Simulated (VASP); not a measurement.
Ge₃₅Si: single-point calculation (part 1 of 4)

The run: single-point calculation of Ge₃₅Si (defect cell, 36 atoms in the cell). Method and program: Kohn-Sham DFT of a periodic cell, LDA, VASP PAW LDA potentials, recommended, no spin polarisation (VASP 6.6.1).

The structure derives from an entry of the Crystallography Open Database. It belongs to a series of runs on one base structure; here: grid = ENCUT=400 dk=0.45 cell=3x3x2 ISMEAR=0 SIGMA=0.02 LREAL=Auto EDIFF=1e-06.

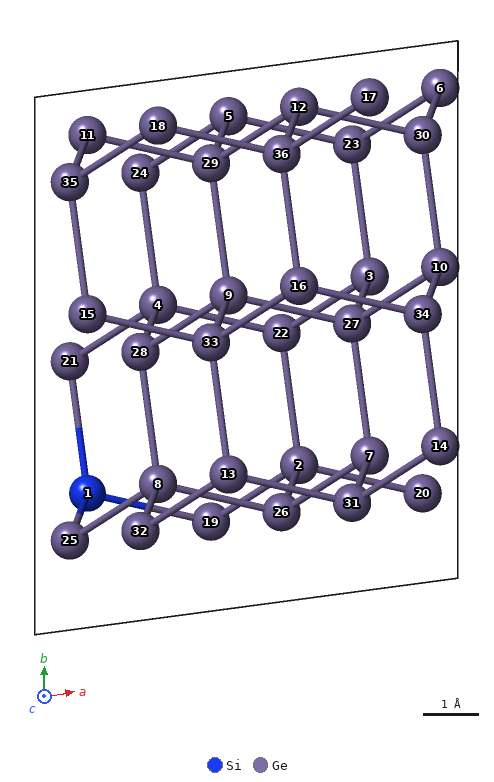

*The structure as given in the input (ball-and-stick view of the reduced cell, along the c axis; atoms are numbered from 1 in the order of the input). An atom can appear more than once, as a periodic image.*

**INCAR**
```
PREC = Accurate
ENCUT = 400
EDIFF = 1E-6
ISMEAR = 0
SIGMA = 0.02
LREAL = Auto
LASPH = True
NELM = 120
ALGO = Fast
ISIF = 2
LWAVE = False
LCHARG = False
NBANDS = 259
NCORE = 1
KPAR = 2
```

**KPOINTS**
```
Automatic mesh
0
Gamma
  2 2 3
```

**POSCAR**
```
SiGe35
1.0
    0.0000000000      8.4867300000      8.4867300000
    8.4867300000      0.0000000000      8.4867300000
    5.6578200000      5.6578200000      0.0000000000
Si Ge
1 35
Direct
    0.2500000000      0.2500000000      0.3750000000
    0.2500000000      0.2500000000      0.8750000000
    0.2500000000      0.5833333333      0.3750000000
    0.2500000000      0.5833333333      0.8750000000
    0.2500000000      0.9166666667      0.3750000000
    0.2500000000      0.9166666667      0.8750000000
    0.5833333333      0.2500000000      0.3750000000
    0.5833333333      0.2500000000      0.8750000000
    0.5833333333      0.5833333333      0.3750000000
    0.5833333333      0.5833333333      0.8750000000
    0.5833333333      0.9166666667      0.3750000000
    0.5833333333      0.9166666667      0.8750000000
    0.9166666667      0.2500000000      0.3750000000
    0.9166666667      0.2500000000      0.8750000000
    0.9166666667      0.5833333333      0.3750000000
    0.9166666667      0.5833333333      0.8750000000
    0.9166666667      0.9166666667      0.3750000000
    0.9166666667      0.9166666667      0.8750000000
    0.1666666667      0.1666666667      0.2500000000
    0.1666666667      0.1666666667      0.7500000000
    0.1666666667      0.5000000000      0.2500000000
    0.1666666667      0.5000000000      0.7500000000
    0.1666666667      0.8333333333      0.2500000000
    0.1666666667      0.8333333333      0.7500000000
    0.5000000000      0.1666666667      0.2500000000
    0.5000000000      0.1666666667      0.7500000000
    0.5000000000      0.5000000000      0.2500000000
    0.5000000000      0.5000000000      0.7500000000
    0.5000000000      0.8333333333      0.2500000000
    0.5000000000      0.8333333333      0.7500000000
    0.8333333333      0.1666666667      0.2500000000
    0.8333333333      0.1666666667      0.7500000000
    0.8333333333      0.5000000000      0.2500000000
    0.8333333333      0.5000000000      0.7500000000
    0.8333333333      0.8333333333      0.2500000000
    0.8333333333      0.8333333333      0.7500000000
```

Machine: 4 threads of Intel Xeon (Sapphire Rapids), 256 GiB of memory available, shared host.

Launch command:
```bash
cat potpaw_LDA.64/Si/POTCAR potpaw_LDA.64/Ge_d/POTCAR > POTCAR
mpirun -np 4 vasp_std > vasp.out
```

**OSZICAR**
```
N       E                     dE             d eps       ncg     rms          rms(c)
DAV:   1     0.865220371246E+04    0.86522E+04   -0.17799E+05  3296   0.453E+03
DAV:   2     0.193162336351E+04   -0.67206E+04   -0.66264E+04  3120   0.113E+03
DAV:   3     0.134062238004E+03   -0.17976E+04   -0.17700E+04  3256   0.316E+02
DAV:   4    -0.168328286418E+03   -0.30239E+03   -0.29224E+03  3488   0.121E+02
DAV:   5    -0.189222039327E+03   -0.20894E+02   -0.20606E+02  3360   0.323E+01    0.151E+01
RMM:   6    -0.187605158821E+03    0.16169E+01   -0.68091E+00  3653   0.609E+00    0.843E+00
RMM:   7    -0.186689290603E+03    0.91587E+00   -0.37436E+00  3744   0.407E+00    0.820E-01
RMM:   8    -0.186810204358E+03   -0.12091E+00   -0.12014E+00  4427   0.212E+00    0.804E-01
RMM:   9    -0.186829081267E+03   -0.18877E-01   -0.17966E-01  5057   0.778E-01    0.698E-01
RMM:  10    -0.186832450810E+03   -0.33695E-02   -0.27075E-02  4129   0.217E-01    0.246E-01
RMM:  11    -0.186839010087E+03   -0.65593E-02   -0.39329E-02  3869   0.186E-01    0.833E-02
RMM:  12    -0.186843985192E+03   -0.49751E-02   -0.35452E-02  5019   0.616E-02    0.998E-02
RMM:  13    -0.186846324017E+03   -0.23388E-02   -0.21180E-02  4655   0.192E-02    0.997E-02
RMM:  14    -0.186847717403E+03   -0.13934E-02   -0.13160E-02  3283   0.134E-02    0.967E-02
RMM:  15    -0.186848605844E+03   -0.88844E-03   -0.93870E-03  4348   0.341E-02    0.722E-02
RMM:  16    -0.186849153087E+03   -0.54724E-03   -0.56026E-03  4914   0.374E-02    0.580E-02
RMM:  17    -0.186849530089E+03   -0.37700E-03   -0.40131E-03  3141   0.141E-02    0.515E-02
RMM:  18    -0.186849751229E+03   -0.22114E-03   -0.22567E-03  2852   0.635E-03    0.476E-02
RMM:  19    -0.186849875612E+03   -0.12438E-03   -0.16234E-03  4121   0.176E-02    0.352E-02
RMM:  20    -0.186849944713E+03   -0.69101E-04   -0.91124E-04  3949   0.116E-02    0.256E-02
RMM:  21    -0.186850000977E+03   -0.56264E-04   -0.61480E-04  2619   0.479E-03    0.223E-02
RMM:  22    -0.186850023893E+03   -0.22916E-04   -0.34667E-04  3055   0.710E-03    0.143E-02
RMM:  23    -0.186850040964E+03   -0.17071E-04   -0.23498E-04  3027   0.594E-03    0.652E-03
RMM:  24    -0.186850052599E+03   -0.11636E-04   -0.12622E-04  2009   0.342E-03    0.366E-03
RMM:  25    -0.186850060503E+03   -0.79034E-05   -0.83782E-05  1888   0.326E-03    0.176E-03
RMM:  26    -0.186850064977E+03   -0.44744E-05   -0.46023E-05  1925   0.217E-03    0.109E-03
RMM:  27    -0.186850067877E+03   -0.28994E-05   -0.29601E-05  1902   0.205E-03    0.107E-03
RMM:  28    -0.186850069585E+03   -0.17080E-05   -0.18598E-05  2299   0.314E-03    0.600E-04
RMM:  29    -0.186850070670E+03   -0.10854E-05   -0.11277E-05  1917   0.145E-03    0.738E-04
RMM:  30    -0.186850071239E+03   -0.56926E-06   -0.61010E-06   928   0.117E-03
   1 F= -.18685007E+03 E0= -.18684879E+03  d E =-.257032E-02
```

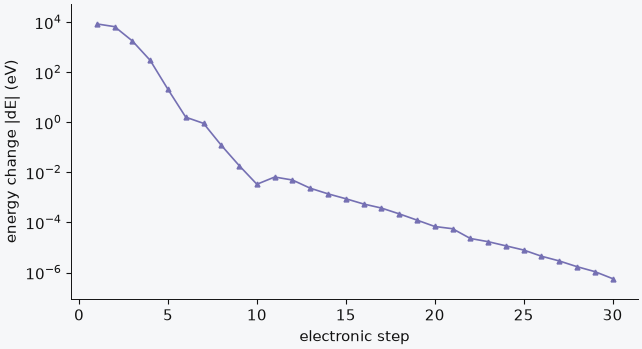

*Convergence of the self-consistent field: energy change |dE| against the electronic step.*

It takes 30 electronic steps.

**Parts of OUTCAR**
```
PREC = Accurate
   ENCUT = 400
   EDIFF = 1E-6
   ISMEAR = 0
   LREAL = Auto
   LASPH = True
   NELM = 120
   ISIF = 2

 Found      6 irreducible k-points:

 Following reciprocal coordinates:
            Coordinates               Weight
  0.000000  0.000000  0.000000      1.000000
  0.500000  0.000000  0.000000      2.000000
  0.500000  0.500000  0.000000      1.000000
  0.000000  0.000000  0.333333      2.000000
  0.500000  0.000000  0.333333      4.000000
  0.500000  0.500000  0.333333      2.000000
   k-points           NKPTS =      6   k-points in BZ     NKDIM =      6   number of bands    NBANDS=    260
   number of dos      NEDOS =    301   number of ions     NIONS =     36
   total plane-waves  NPLWV = 345600
   dimension x,y,z NGX =    80 NGY =   80 NGZ =   54
   dimension x,y,z NGXF=   160 NGYF=  160 NGZF=  108
   ions per type =               1  35
   NGX,Y,Z   is equivalent  to a cutoff of  11.08, 11.08, 11.22 a.u.
   NGXF,Y,Z  is equivalent  to a cutoff of  22.16, 22.16, 22.44 a.u.
 SYSTEM =  unknown system
   PREC   = accura    normal or accurate (medium, high low for compatibility)
   ISTART =      0    job   : 0-new  1-cont  2-samecut
   ICHARG =      2    charge: 1-file 2-atom 10-const
   ISPIN  =      1    spin polarized calculation?
   LNONCOLLINEAR =      F non collinear calculations
   LSORBIT =      F    spin-orbit coupling
   LASPH  =      T    aspherical Exc in radial PAW
   ENCUT  =  400.0 eV  29.40 Ry    5.42 a.u.  19.57 19.57 13.05*2*pi/ulx,y,z
   NELM   =    120;   NELMIN=  2; NELMDL= -5     # of ELM steps
   EDIFF  = 0.1E-05   stopping-criterion for ELM
   LREAL  =      T    real-space projection
   EDIFFG = 0.1E-04   stopping-criterion for IOM
   NSW    =      0    number of steps for IOM
   IBRION =     -1    ionic relax: 0-MD 1-quasi-New 2-CG
   NFREE  =      0    steps in history (QN), initial steepest desc. (CG)
   ISIF   =      2    stress and relaxation
   ISYM   =      2    0-nonsym 1-usesym 2-fastsym
   POTIM  = 0.5000    time-step for ionic-motion
   TEBEG  =    0.0;   TEEND  =   0.0 temperature during run
   PSTRESS=    0.0 pullay stress
   NELECT =     494.0000    total number of electrons
   NUPDOWN=      -1.0000    fix difference up-down
   EMIN   =  10.00;   EMAX   =-10.00  energy-range for DOS
   EFERMI =   0.00;   METHOD = LEGACY
   ISMEAR =     0;   SIGMA  =   0.02  broadening in eV -4-tet -1-fermi 0-gaus
   EFERMI_NEDOS =   21; number of points for ismear=-14 and -15
   IALGO  =     68    algorithm
   IMIX   =      4    mixing-type and parameters
     AMIX     =   0.40;   BMIX     =  1.00
     AMIX_MAG =   1.60;   BMIX_MAG =  1.00
  volume/ion in A,a.u.               =      22.64       152.78
  Fermi-wavevector in a.u.,A,eV,Ry     =   1.385470  2.618159 26.116759  1.919528
  Thomas-Fermi vector in A             =   2.509877
   LORBIT       =      0    0 simple, 1 ext, 2 COOP (PROOUT), +10 PAW based schemes
   GGA     = CA    functional components
   LHFCALC =     F    Hartree Fock is set to
   AEXX    =    0.0000 exact exchange contribution
   IVDW    =     0    specifies the selected vdW correction
   LEPSILON=     F    determine dielectric tensor
   LRPA    =     F    only Hartree local field effects (RPA)
 non-spin polarized calculation
 RMM-DIIS sequential band-by-band and
 Gauss-broadening in eV      SIGMA  =   0.02
  energy-cutoff  :      400.00
  volume of cell :      815.00
 maximum number of plane-waves:     14841
 NGX is ok and might be reduce to    80
   NGX = 39   NGY = 39   NGZ = 27

 number of electron     494.0000002 magnetization

 Free energy of the ion-electron system (eV)
  ---------------------------------------------------
  ext. energy  EPLUGINS =         0.00000000
  ---------------------------------------------------
  free energy    TOTEN  =      -186.85007124 eV

  energy without entropy =     -186.84750092  energy(sigma->0) =     -186.84878608

 E-fermi :   4.7341     XC(G=0): -10.2525     alpha+bet :-10.3362

 val. band max:        4.7283358273   @ k =   0.0000   0.0000   0.0000
 cond. band min:       4.8129029036   @ k =   0.0000   0.0000   0.0000
 fundamental gap:      0.0845670763
 Fermi energy:         4.7340519904

 k-point     1 :       0.0000    0.0000    0.0000
  band No.  band energies     occupation
      1     -20.2386      2.00000
      2     -20.2384      2.00000
      3     -20.2346      2.00000
      4     -20.2340      2.00000
      5     -20.2311      2.00000
      6     -20.2301      2.00000
      7     -20.2287      2.00000
      8     -20.2282      2.00000
      9     -20.2259      2.00000
     10     -20.2244      2.00000
     11     -20.2233      2.00000
     12     -20.2221      2.00000
     13     -20.2216      2.00000
     14     -20.2215      2.00000
     15     -20.2200      2.00000
     16     -20.2196      2.00000
     17     -20.2166      2.00000
     18     -20.2160      2.00000
     19     -20.2145      2.00000
     20     -20.2140      2.00000
     21     -20.2131      2.00000
     22     -20.2120      2.00000
     23     -20.2119      2.00000
     24     -20.2100      2.00000
     25     -20.2089      2.00000
     26     -20.2085      2.00000
     27     -20.2076      2.00000
     28     -20.2074      2.00000
     29     -20.2061      2.00000
     30     -20.2058      2.00000
     31     -20.2043      2.00000
     32     -20.1936      2.00000
     33     -20.1919      2.00000
     34     -20.1893      2.00000
     35     -20.1854      2.00000
     36     -20.1805      2.00000
     37     -20.1785      2.00000
     38     -20.1758      2.00000
     39     -20.1729      2.00000
     40     -20.1710      2.00000
     41     -20.1698      2.00000
     42     -20.1595      2.00000
     43     -20.1518      2.00000
     44     -20.1509      2.00000
     45     -20.1504      2.00000
     46     -20.1488      2.00000
     47     -20.1476      2.00000
     48     -20.1445      2.00000
     49     -20.1421      2.00000
     50     -20.1349      2.00000
     51     -20.1338      2.00000
     52     -20.1276      2.00000
     53     -20.1252      2.00000
     54     -20.1183      2.00000
     55     -20.1175      2.00000
     56     -20.1157      2.00000
     57     -20.1136      2.00000
     58     -20.1114      2.00000
     59     -20.1114      2.00000
     60     -20.1103      2.00000
     61     -20.1101      2.00000
     62     -20.1095      2.00000
     63     -20.1055      2.00000
     64     -20.1051      2.00000
     65     -20.0990      2.00000
     66     -20.0929      2.00000
     67     -20.0908      2.00000
     68     -20.0893      2.00000
     69     -20.0893      2.00000
     70     -20.0843      2.00000
     71     -20.0839      2.00000
     72     -20.0819      2.00000
     73     -20.0791      2.00000
     74     -20.0790      2.00000
     75     -20.0734      2.00000
     76     -20.0732      2.00000
     77     -20.0680      2.00000
     78     -20.0660      2.00000
     79     -20.0651      2.00000
     80     -20.0637      2.00000
     81     -20.0610      2.00000
     82     -20.0585      2.00000
     83     -20.0583      2.00000
     84     -20.0543      2.00000
     85     -20.0521      2.00000
     86     -20.0494      2.00000
     87     -20.0479      2.00000
     88     -20.0460      2.00000
     89     -20.0453      2.00000
     90     -20.0406      2.00000
     91     -20.0380      2.00000
     92     -20.0346      2.00000
     93     -20.0344      2.00000
     94     -20.0303      2.00000
     95     -20.0271      2.00000
     96     -20.0231      2.00000
     97     -20.0217      2.00000
     98     -20.0204      2.00000
     99     -20.0131      2.00000
    100     -20.0121      2.00000
    101     -20.0091      2.00000
    102     -20.0083      2.00000
    103     -20.0045      2.00000
    104     -20.0027      2.00000
    105     -20.0010      2.00000
    106     -19.9999      2.00000
    107     -19.9973      2.00000
    108     -19.9920      2.00000
    109     -19.9866      2.00000
    110     -19.9852      2.00000
    111     -19.9818      2.00000
    112     -19.9799      2.00000
    113     -19.9790      2.00000
    114     -19.9784      2.00000
    115     -19.9770      2.00000
    116     -19.9767      2.00000
    117     -19.9763      2.00000
    118     -19.9747      2.00000
    119     -19.9734      2.00000
    120     -19.9727      2.00000
    121     -19.9712      2.00000
    122     -19.9711      2.00000
    123     -19.9699      2.00000
    124     -19.9689      2.00000
    125     -19.9667      2.00000
    126     -19.9662      2.00000
    127     -19.9653      2.00000
    128     -19.9633      2.00000
    129     -19.9630      2.00000
    130     -19.9613      2.00000
    131     -19.9583      2.00000
    132     -19.9561      2.00000
    133     -19.9535      2.00000
    134     -19.9528      2.00000
    135     -19.9470      2.00000
    136     -19.9421      2.00000
    137     -19.9419      2.00000
    138     -19.9327      2.00000
    139     -19.9292      2.00000
    140     -19.9281      2.00000
    141     -19.9279      2.00000
    142     -19.9272      2.00000
    143     -19.9239      2.00000
    144     -19.9175      2.00000
    145     -19.9043      2.00000
    146     -19.9035      2.00000
    147     -19.9031      2.00000
    148     -19.9026      2.00000
    149     -19.9020      2.00000
    150     -19.9007      2.00000
    151     -19.9003      2.00000
    152     -19.8997      2.00000
    153     -19.8991      2.00000
    154     -19.8971      2.00000
    155     -19.8968      2.00000
    156     -19.8931      2.00000
    157     -19.8924      2.00000
    158     -19.8901      2.00000
    159     -19.8885      2.00000
    160     -19.8875      2.00000
    161     -19.8875      2.00000
    162     -19.8870      2.00000
    163     -19.8861      2.00000
    164     -19.8846      2.00000
    165     -19.8839      2.00000
    166     -19.8826      2.00000
    167     -19.8819      2.00000
    168     -19.8800      2.00000
    169     -19.8785      2.00000
    170     -19.8776      2.00000
    171     -19.8765      2.00000
    172     -19.8754      2.00000
    173     -19.8744      2.00000
    174     -19.8685      2.00000
    175     -19.8680      2.00000
    176      -8.0381      2.00000
    177      -6.7967      2.00000
    178      -6.7932      2.00000
    179      -6.7915      2.00000
    180      -6.7136      2.00000
    181      -6.2817      2.00000
    182      -6.2499      2.00000
    183      -6.1316      2.00000
    184      -6.0825      2.00000
    185      -5.9350      2.00000
    186      -5.2174      2.00000
    187      -5.2134      2.00000
    188      -5.2130      2.00000
    189      -5.1662      2.00000
    190      -5.0827      2.00000
    191      -5.0806      2.00000
    192      -5.0773      2.00000
    193      -4.8961      2.00000
    194      -3.1644      2.00000
    195      -3.1493      2.00000
    196      -3.1343      2.00000
    197      -3.0930      2.00000
    198      -2.9924      2.00000
    199      -2.9902      2.00000
    200      -2.9901      2.00000
    201      -2.9137      2.00000
    202      -2.7997      2.00000
    203      -2.1639      2.00000
    204      -2.1110      2.00000
    205      -1.5047      2.00000
    206      -1.4706      2.00000
    207      -1.3913      2.00000
    208      -1.3885      2.00000
    209      -1.3832      2.00000
    210      -1.2608      2.00000
    211       0.2680      2.00000
    212       0.2713      2.00000
    213       0.5740      2.00000
    214       0.5803      2.00000
    215       0.9853      2.00000
    216       0.9860      2.00000
    217       0.9883      2.00000
    218       0.9939      2.00000
    219       1.3934      2.00000
    220       1.4023      2.00000
    221       1.8507      2.00000
    222       1.8519      2.00000
    223       1.9742      2.00000
    224       1.9759      2.00000
    225       1.9790      2.00000
    226       1.9800      2.00000
    227       2.1300      2.00000
    228       2.1300      2.00000
    229       2.1373      2.00000
    230       2.1373      2.00000
```
